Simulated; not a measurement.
## Geometry relaxation of Cu

- system: Cu (Fm-3m, 1 atom in the cell)
- method: DFT, LDA, plane waves, PAW, no spin polarisation

The structure derives from an entry of the Crystallography Open Database.

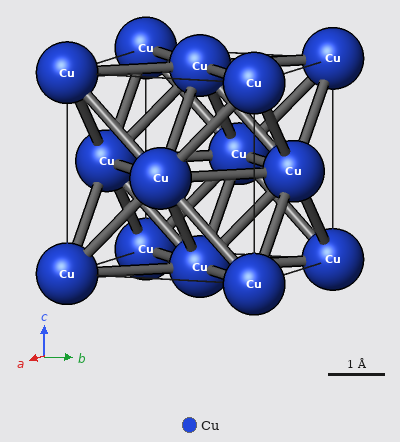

Figure 1. The starting structure (ball-and-stick view of the cell 4 times as large as that of the calculation, set on its symmetry axes, seen slightly off an axis). Near neighbours in the crystal (not all of them lie inside the picture): Cu has 12 Cu at 2.57 Å.

### Input file
```yaml
crystal:
  lattice:
    - [0.0, 1.8148741495, 1.8148741495]
    - [1.8148741495, 0.0, 1.8148741495]
    - [1.8148741495, 1.8148741495, 0.0]
  atoms:
    - { symbol: Cu, position: [0.0, 0.0, 0.0] }
basis:
  ecutwfc: 420
kpoints:
  mp_grid: { grid: [30, 30, 30] }
hamiltonian:
  xc: lda
scf:
  occupations: { method: gaussian, width: 0.1 }
output:
  forces: true
  eigenvalues: true
  stress: true
relax:
  adjacent_minimum: "off"
  f_tol: 0.005
  max_steps: 50
  cell: { stress_tol: 0.05 }
```

Hardware: 1 thread of Arm Neoverse V1, 24 GiB of memory available, shared host.

Run as:
```bash
dft run input.yaml --threads 1 --pin off --max-ram 2560MiB --backend cpu --events-out ev --progress --plain --runs-dir out
```

### The program's output
```
Engine: dft, aarch64-unknown-linux-gnu
Pseudopotentials: kind: paw
Pseudopotential: Cu, paw, valence charge 19, recommended cutoff 420 eV (normal), Cu.paw
Functional definition: SPW92
  exchange = slater_x
  correlation = pw_c
Crystal: 1 atoms, lattice volume = 11.956 Å³
Basis set: ecut = 420 eV, 259 PW (Γ)
Bands: 14, of which v1, the nominal top of the filled ones, is band 10 counted from 1 (9 counted from 0)
Symmetry: 48 space group operations
Space group: Fm-3m (ITA 225), of the structure as read, at distance tolerance 2.3e-5 Å
k-points: 752 of 27000
Non-local potential: Cu, projectors of the file, l = 0: 3, l = 1: 2, l = 2: 3, l = 3: 1
PAW form: soft (Blöchl's): semilocal exchange-correlation on the pseudo side does not see the compensation charge
PAW frozen core: Cu, regenerated for the run's functional, and the local potential with it (the file was generated under x = pbe(κ = 0.804, μ = 0.2195149727645171), c = pbe(β = 0.06672455060314922))
PAW one-centre angular grid: Cu, 590 points (default); XC on 64 Gauss nodes
Initial density: superposition of atomic densities (neutral atoms: chi_scale 0, normalization atom), corrected by the library's trained network
Initial wavefunctions: pseudopotential atomic-orbital guess
Functional: x = slater, c = lda
SCF iter   1: F=—  HF=-6555.678628 eV  |F-HF|=—  |Δ(HF+E_count)|=         —  Δρ=2.36e-2  dr2=3.00e-2  ethr=1.77e-3  ⟨swp⟩=5.3  Hψ=52475  notcnv=0
preconditioner: auto → none  [metal: Δε(μ)=0.021 eV  Ē_g=16.791 eV  σ=0.100 eV  W_gap=0.12  n_scr=0 (ndim 8)  ℏωp=35.6 eV  f_vac=0.000  D(μ)=0.25/eV (n_scr^D=0)]
SCF iter   2: F=—  HF=-6555.671093 eV  |F-HF|=—  |Δ(HF+E_count)|=   7.53e-3  Δρ=1.71e-3  dr2=2.80e-4  ethr=1.58e-4  ⟨swp⟩=2.7  Hψ=22926  notcnv=0  defer=287
SCF iter   3: F=—  HF=-6555.671049 eV  |F-HF|=—  |Δ(HF+E_count)|=   4.45e-5  Δρ=1.39e-3  dr2=6.16e-5  ethr=1.47e-6  ⟨swp⟩=2.1  Hψ=16498  notcnv=0  defer=287
SCF iter   4: F=—  HF=-6555.671085 eV  |F-HF|=—  |Δ(HF+E_count)|=   3.63e-5  Δρ=2.52e-5  dr2=3.75e-8  ethr=3.24e-7  ⟨swp⟩=1.0  Hψ=10278  notcnv=0  defer=287
iter 5 did not close the SCF: its close was put off for the readings that it lacked (scf_convergence_deferred on its scf_iter line)
SCF iter   5: F=-6555.671085 eV  HF=-6555.671085 eV  |F-HF|=2.18e-10  |Δ(HF+E_count)|=   1.21e-7  Δρ=5.07e-6  dr2=1.08e-9  ethr=1.98e-10  ⟨swp⟩=2.1  Hψ=17391  notcnv=0  defer=287
SCF iter   6: F=-6555.671085 eV  HF=-6555.671085 eV  |F-HF|=1.64e-11  |Δ(HF+E_count)|=  2.00e-11  Δρ=7.27e-7  dr2=3.19e-11  ethr=5.67e-12  ⟨swp⟩=3.0  Hψ=33411  notcnv=0
SCF 1 converged in 6 iterations: F = -6555.671085 eV  dr2 = 3.19e-11
  greatest PAW one-centre occupation: 1.000 electrons in one spin orbital (limit 2), on the Cu atom at site 0 (counted from 0), in its partial waves of l = 0
relax step   1: F+E_penalty+E_count = -6555.67108527 eV  Δ(F+E_penalty+E_count) = +0.000e0 eV  max|allowed force component| = 0.000e0 eV/Å  Δτ_max = 0.0000 Å  P = -14.029 GPa  Ω = 11.956 Å³  (6 SCF iters, dr2 threshold 1.00e-7 eV, accepted)
Crystal: 1 atoms, lattice volume = 11.360 Å³
Basis set: ecut = 420 eV, 229 PW (Γ)
Initial density: handed on by an earlier stage of this run
Initial wavefunctions: those handed on with the density
iter 1 solved again at ethr=1.56e-4 eV; its pass at ethr=3.10e-3 eV (dr2=2.96e-2 eV) is discarded
SCF iter   1: F=—  HF=-6555.718386 eV  |F-HF|=—  |Δ(HF+E_count)|=         —  Δρ=2.04e-2  dr2=2.98e-2  ethr=1.56e-4  ⟨swp⟩=1.0  Hψ=69171  notcnv=0
preconditioner: auto → none  [metal: Δε(μ)=0.028 eV  Ē_g=17.384 eV  σ=0.100 eV  W_gap=0.16  n_scr=0 (ndim 8)  ℏωp=36.5 eV  f_vac=0.000  D(μ)=0.25/eV (n_scr^D=0)]
SCF iter   2: F=—  HF=-6555.712007 eV  |F-HF|=—  |Δ(HF+E_count)|=   6.38e-3  Δρ=1.53e-3  dr2=1.42e-4  ethr=1.56e-4  ⟨swp⟩=2.7  Hψ=17345  notcnv=0
SCF iter   3: F=—  HF=-6555.711726 eV  |F-HF|=—  |Δ(HF+E_count)|=   2.82e-4  Δρ=1.03e-3  dr2=9.91e-5  ethr=7.45e-7  ⟨swp⟩=2.0  Hψ=19058  notcnv=0
SCF iter   4: F=—  HF=-6555.711687 eV  |F-HF|=—  |Δ(HF+E_count)|=   3.82e-5  Δρ=1.40e-4  dr2=4.58e-7  ethr=5.22e-7  ⟨swp⟩=2.0  Hψ=13917  notcnv=0
iter 5 did not close the SCF: its close was put off for the readings that it lacked (scf_convergence_deferred on its scf_iter line)
SCF iter   5: F=-6555.711689 eV  HF=-6555.711689 eV  |F-HF|=9.55e-10  |Δ(HF+E_count)|=   1.98e-6  Δρ=5.92e-6  dr2=1.24e-9  ethr=2.41e-9  ⟨swp⟩=2.0  Hψ=17748  notcnv=0
SCF iter   6: F=-6555.711689 eV  HF=-6555.711689 eV  |F-HF|=1.82e-12  |Δ(HF+E_count)|=   1.12e-9  Δρ=4.61e-7  dr2=1.29e-11  ethr=6.53e-12  ⟨swp⟩=1.5  Hψ=31367  notcnv=0
SCF 2 converged in 6 iterations: F = -6555.711689 eV  dr2 = 1.29e-11
relax step   2: F+E_penalty+E_count = -6555.71168939 eV  Δ(F+E_penalty+E_count) = -4.060e-2 eV  max|allowed force component| = 0.000e0 eV/Å  Δτ_max = 0.0000 Å  P = -7.255 GPa  Ω = 11.360 Å³  energy of the carried Pulay correction = +3.646e-4 eV  (6 SCF iters, dr2 threshold 1.00e-7 eV, accepted)
Crystal: 1 atoms, lattice volume = 10.785 Å³
Basis set: ecut = 420 eV, 181 PW (Γ)
iter 1 solved again at ethr=1.49e-4 eV; its pass at ethr=3.10e-3 eV (dr2=2.83e-2 eV) is discarded
SCF iter   1: F=—  HF=-6555.729310 eV  |F-HF|=—  |Δ(HF+E_count)|=         —  Δρ=2.05e-2  dr2=2.85e-2  ethr=1.49e-4  ⟨swp⟩=1.0  Hψ=69315  notcnv=0
preconditioner: auto → none  [metal: Δε(μ)=0.031 eV  Ē_g=18.037 eV  σ=0.100 eV  W_gap=0.17  n_scr=0 (ndim 8)  ℏωp=37.5 eV  f_vac=0.000  D(μ)=0.26/eV (n_scr^D=0)]
SCF iter   2: F=—  HF=-6555.723034 eV  |F-HF|=—  |Δ(HF+E_count)|=   6.28e-3  Δρ=1.62e-3  dr2=1.22e-4  ethr=1.49e-4  ⟨swp⟩=2.6  Hψ=17283  notcnv=0
SCF iter   3: F=—  HF=-6555.722745 eV  |F-HF|=—  |Δ(HF+E_count)|=   2.89e-4  Δρ=1.04e-3  dr2=9.44e-5  ethr=6.45e-7  ⟨swp⟩=2.0  Hψ=19265  notcnv=0
SCF iter   4: F=—  HF=-6555.722714 eV  |F-HF|=—  |Δ(HF+E_count)|=   3.09e-5  Δρ=1.70e-4  dr2=6.42e-7  ethr=4.97e-7  ⟨swp⟩=2.0  Hψ=14279  notcnv=0
iter 5 did not close the SCF: its close was put off for the readings that it lacked (scf_convergence_deferred on its scf_iter line)
SCF iter   5: F=-6555.722717 eV  HF=-6555.722717 eV  |F-HF|=2.62e-9  |Δ(HF+E_count)|=   3.11e-6  Δρ=9.38e-6  dr2=2.59e-9  ethr=3.38e-9  ⟨swp⟩=2.0  Hψ=17734  notcnv=0
SCF iter   6: F=-6555.722717 eV  HF=-6555.722717 eV  |F-HF|=3.64e-12  |Δ(HF+E_count)|=   3.07e-9  Δρ=4.79e-7  dr2=1.47e-11  ethr=1.36e-11  ⟨swp⟩=1.7  Hψ=31145  notcnv=0
SCF 3 converged in 6 iterations: F = -6555.722717 eV  dr2 = 1.47e-11
relax step   3: F+E_penalty+E_count = -6555.72271675 eV  Δ(F+E_penalty+E_count) = -1.103e-2 eV  max|allowed force component| = 0.000e0 eV/Å  Δτ_max = 0.0000 Å  P = +1.792 GPa  Ω = 10.785 Å³  energy of the carried Pulay correction = +7.349e-4 eV  (6 SCF iters, dr2 threshold 1.00e-7 eV, accepted)
Crystal: 1 atoms, lattice volume = 10.886 Å³
iter 1 solved again at ethr=5.01e-6 eV; its pass at ethr=3.10e-3 eV (dr2=9.52e-4 eV) is discarded
SCF iter   1: F=—  HF=-6555.723422 eV  |F-HF|=—  |Δ(HF+E_count)|=         —  Δρ=3.66e-3  dr2=9.26e-4  ethr=5.01e-6  ⟨swp⟩=1.5  Hψ=61753  notcnv=0
preconditioner: auto → none  [metal: Δε(μ)=0.008 eV  Ē_g=18.057 eV  σ=0.100 eV  W_gap=0.05  n_scr=0 (ndim 8)  ℏωp=37.3 eV  f_vac=0.000  D(μ)=0.24/eV (n_scr^D=0)]
SCF iter   2: F=—  HF=-6555.723488 eV  |F-HF|=—  |Δ(HF+E_count)|=   6.68e-5  Δρ=4.14e-3  dr2=9.22e-4  ethr=4.88e-6  ⟨swp⟩=2.0  Hψ=14879  notcnv=0
SCF iter   3: F=—  HF=-6555.723205 eV  |F-HF|=—  |Δ(HF+E_count)|=   2.83e-4  Δρ=3.46e-4  dr2=2.89e-6  ethr=4.85e-6  ⟨swp⟩=2.2  Hψ=13724  notcnv=0
SCF iter   4: F=—  HF=-6555.723206 eV  |F-HF|=—  |Δ(HF+E_count)|=   4.36e-7  Δρ=1.43e-4  dr2=7.00e-7  ethr=1.52e-8  ⟨swp⟩=2.0  Hψ=17751  notcnv=0
SCF iter   5: F=-6555.723207 eV  HF=-6555.723207 eV  |F-HF|=3.68e-8  |Δ(HF+E_count)|=   1.06e-6  Δρ=2.05e-5  dr2=1.14e-8  ethr=5.26e-10  ⟨swp⟩=3.0  Hψ=40660  notcnv=0
SCF 4 converged in 5 iterations: F = -6555.723207 eV  dr2 = 1.14e-8
relax step   4: F+E_penalty+E_count = -6555.72320661 eV  Δ(F+E_penalty+E_count) = -4.899e-4 eV  max|allowed force component| = 0.000e0 eV/Å  Δτ_max = 0.0000 Å  P = +0.003 GPa  Ω = 10.886 Å³  energy of the carried Pulay correction = +6.690e-4 eV  (5 SCF iters, dr2 threshold 1.00e-7 eV, accepted)
Initial wavefunctions: pseudopotential atomic-orbital guess (no wavefunctions were taken with the density)
iter 1 solved again at ethr=4.68e-9 eV; its pass at ethr=3.10e-3 eV (dr2=8.89e-7 eV) is discarded
SCF iter   1: F=—  HF=-6555.722487 eV  |F-HF|=—  |Δ(HF+E_count)|=         —  Δρ=2.27e-4  dr2=6.35e-7  ethr=4.68e-9  ⟨swp⟩=3.1  Hψ=84933  notcnv=0
preconditioner: auto → none  [metal: Δε(μ)=0.018 eV  Ē_g=18.038 eV  σ=0.100 eV  W_gap=0.10  n_scr=0 (ndim 8)  ℏωp=37.3 eV  f_vac=0.000  D(μ)=0.24/eV (n_scr^D=0)]
SCF iter   2: F=—  HF=-6555.722487 eV  |F-HF|=—  |Δ(HF+E_count)|=   8.12e-8  Δρ=1.07e-4  dr2=2.40e-7  ethr=3.34e-9  ⟨swp⟩=2.8  Hψ=16385  notcnv=0
SCF iter   3: F=—  HF=-6555.722487 eV  |F-HF|=—  |Δ(HF+E_count)|=   6.52e-8  Δρ=3.39e-5  dr2=3.08e-8  ethr=1.26e-9  ⟨swp⟩=1.3  Hψ=11852  notcnv=0
SCF iter   4: F=—  HF=-6555.722487 eV  |F-HF|=—  |Δ(HF+E_count)|=   7.11e-9  Δρ=2.21e-6  dr2=9.60e-11  ethr=1.62e-10  ⟨swp⟩=2.2  Hψ=14943  notcnv=0
iter 5 did not close the SCF: its close was put off for the readings that it lacked (scf_convergence_deferred on its scf_iter line)
SCF iter   5: F=-6555.722487 eV  HF=-6555.722487 eV  |F-HF|=2.73e-12  |Δ(HF+E_count)|=  5.37e-11  Δρ=1.21e-7  dr2=5.61e-13  ethr=1.00e-12  ⟨swp⟩=1.4  Hψ=11118  notcnv=0
SCF iter   6: F=-6555.722487 eV  HF=-6555.722487 eV  |F-HF|=0.00e0  |Δ(HF+E_count)|=  2.73e-12  Δρ=1.04e-8  dr2=2.53e-15  ethr=1.00e-12  ⟨swp⟩=3.1  Hψ=38336  notcnv=0
SCF 5 converged in 6 iterations: F = -6555.722487 eV  dr2 = 2.53e-15
relax step   5: F+E_penalty+E_count = -6555.72248680 eV  Δ(F+E_penalty+E_count) = +7.198e-4 eV  max|allowed force component| = 0.000e0 eV/Å  Δτ_max = 0.0000 Å  P = +0.021 GPa  Ω = 10.886 Å³  stress off target by 2.14e-2 GPa  SCF on the basis re-selected at this cell (its energy is not comparable with the rows above)  (6 SCF iters)
```

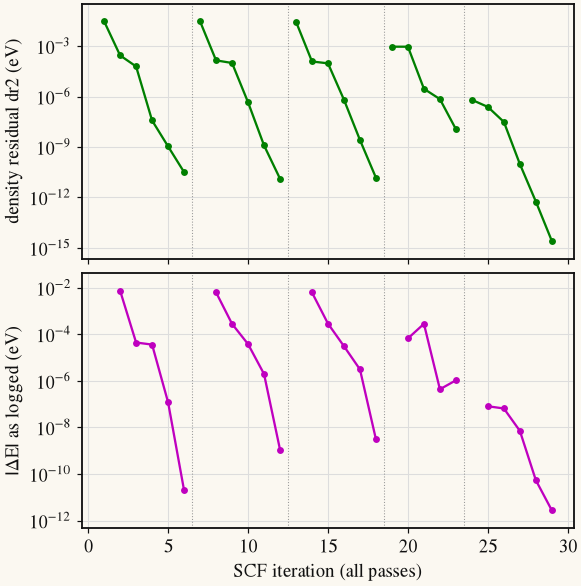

Figure 2. Convergence of the self-consistent field: density residual dr2 and size of the energy change against the SCF iteration. The dotted lines part the SCF passes of the relaxation: geometry steps, rejected trials and re-solves on a re-selected basis. The 5 passes take 5 to 6 iterations each, 29 in all.

```
basis re-selected at this cell: Δ(F+E_penalty+E_count) = +7.198e-4 eV, ΔP = +0.018 GPa vs the last step (what re-selecting the basis moved, of the pressure what is left beyond the Pulay correction that the steps carried, after the strain that the cell walked since its last selection, with what the two solves' SCF thresholds leave and, on support functions, any second-order correction that the steps lacked; it is no measure of the basis error at this ecutwfc). This SCF's stress stands 2.14e-2 GPa from its target on what of the cell is left free (relax.cell.stress_tol is 5.00e-2 GPa) and its largest allowed force component is 0.00e0 eV/Å (relax.f_tol is 5.00e-3 eV/Å): within both
SCF converged after 6 iterations
Free energy (F): -6555.722487 eV
Harris-Foulkes:  -6555.722487 eV  (|F-HF|=0.00e0)
Internal energy: -6555.721267 eV  (E = F + TS)
E sigma→0 (E₀):  -6555.721877 eV
Entropy (-TS):   -0.001220 eV (-1.220 meV/atom)
Fermi energy:    18.189151 eV
--- Per-component energies (eV) ---
  E_band       = -333.712358
  E_kinetic    = 301.593333
  E_local      = -3901.433751  (includes V_loc(G=0)·N_el)
  E_nonlocal   = 393.345479
  E_hartree    = 1719.830650
  E_xc         = -89.921981
  E_vxc        = -116.635968  (∫ρ·V_xc dr)
  E_paw        = -1592.296035  (= ΣΔE_a)
  E_vpaw       = -450.243020  (= ΣTr[D̂ρ^β])
  E_aug_tail   = 0.000270  (compensation charges beyond the density's cutoff)
  E_ewald      = -3387.288892
  E_core_change = 0.449660  (= ΣΔE_core)
  E_smearing   = -0.001220  (= −TS)
  E_closure    = -0.000000  (closes the sum)
  Σ components = -6555.722487   (vs F -6555.722487, Δ=0.00e0)
--- Forces (eV/Å), atoms counted from 1 ---
  atom   1  Cu    -0.00000000     0.00000000     0.00000000
  max |Σ_I F_I| component: 4.93e-32 eV/Å
--- Stress (GPa, compression-positive) ---
        0.021372       0.000000       0.000000
        0.000000       0.021372       0.000000
        0.000000       0.000000       0.021372
  P = ⅓ Tr σ = 0.0214 GPa (0.214 kbar)
--- Band table (eV; the first three rows and the last of 752) ---
  k-point 0: bands = ["-93.7964", "-51.5272", "-51.5272", "-51.5272", "8.0940", "14.8487", "14.8487", "14.8487", "15.8121", "15.8121", "41.5240", "44.4615", "44.4615", "44.4615"]
  k-point 1: bands = ["-93.7962", "-51.5290", "-51.5275", "-51.5275", "8.1371", "14.8385", "14.8578", "14.8578", "15.8083", "15.8083", "41.3527", "43.6971", "44.3134", "44.3134"]
  k-point 2: bands = ["-93.7956", "-51.5339", "-51.5282", "-51.5282", "8.2661", "14.8090", "14.8838", "14.8838", "15.7981", "15.7981", "40.5770", "42.7766", "43.9689", "43.9689"]
  k-point 751: bands = ["-93.7685", "-51.6327", "-51.6237", "-51.5858", "13.5599", "14.1265", "14.4021", "15.7695", "16.6277", "24.1543", "25.1443", "26.8665", "27.6411", "46.5446"]
--- Relaxed structure (4 steps of the walk, 4 accepted, 1 SCFs on fresh bases) ---
  F+E_penalty+E_count = -6555.72248680 eV   max|allowed force component| = 0.000e0 eV/Å   (the final SCF, on the basis selected at the relaxed cell)
  cell:  # Å, volume = 10.8855 Å³
    - [-2.229225936243233e-35, 1.759029195865564, 1.759029195865564]
    - [1.759029195865564, -2.8820697389214268e-34, 1.759029195865564]
    - [1.759029195865564, 1.759029195865564, -1.7993032491162549e-34]
  atoms:
    - { symbol: Cu, position: [0.0, 0.0, 0.0] }
```

### Trajectory as extended XYZ (Å, eV, eV/Å), 5 frames, from step=1 to step=5
```
1
Lattice="0.0000 1.8149 1.8149 1.8149 0.0000 1.8149 1.8149 1.8149 0.0000" Properties=species:S:1:pos:R:3:forces:R:3 step=1 energy=-6555.67108 pressure_GPa=-14.03
Cu    0.0000    0.0000    0.0000    0.0000   0.0000   0.0000
1
Lattice="0.0000 1.7842 1.7842 1.7842 0.0000 1.7842 1.7842 1.7842 0.0000" Properties=species:S:1:pos:R:3:forces:R:3 step=2 energy=-6555.71169 pressure_GPa=-7.26
Cu    0.0000    0.0000    0.0000    0.0000   0.0000   0.0000
1
Lattice="0.0000 1.7536 1.7536 1.7536 0.0000 1.7536 1.7536 1.7536 0.0000" Properties=species:S:1:pos:R:3:forces:R:3 step=3 energy=-6555.72272 pressure_GPa=1.79
Cu    0.0000    0.0000    0.0000    0.0000   0.0000   0.0000
1
Lattice="0.0000 1.7590 1.7590 1.7590 0.0000 1.7590 1.7590 1.7590 0.0000" Properties=species:S:1:pos:R:3:forces:R:3 step=4 energy=-6555.72321 pressure_GPa=0.00
Cu    0.0000    0.0000    0.0000    0.0000   0.0000   0.0000
1
Lattice="0.0000 1.7590 1.7590 1.7590 0.0000 1.7590 1.7590 1.7590 0.0000" Properties=species:S:1:pos:R:3:forces:R:3 step=5 energy=-6555.72249 pressure_GPa=0.02
Cu    0.0000    0.0000    0.0000    0.0000   0.0000   0.0000
```

### Results in brief

| quantity | value |
| --- | --- |
| outcome | converged |
| space group (tolerance 0.01 Å) | Fm-3m (225) |
| electrons treated | 19 |
| free energy | −6555.7225 eV |
| Fermi energy | 18.189 eV |
| gap on the k-point mesh | none (metallic) |
| pressure | 0.02 GPa |
| final volume | 10.89 Å³ |
| largest force (length of the vector) at the end | under 0.001 eV/Å |
| final cell | a = 2.488 Å, b = 2.488 Å, c = 2.488 Å, α = 60.00°, β = 60.00°, γ = 60.00° |
| wall time | 44 s |
| peak memory | 0.42 GiB |

Settings chosen away from the usual ones: kpoints.mp_grid.grid set to [30, 30, 30] (from [20, 20, 20]).
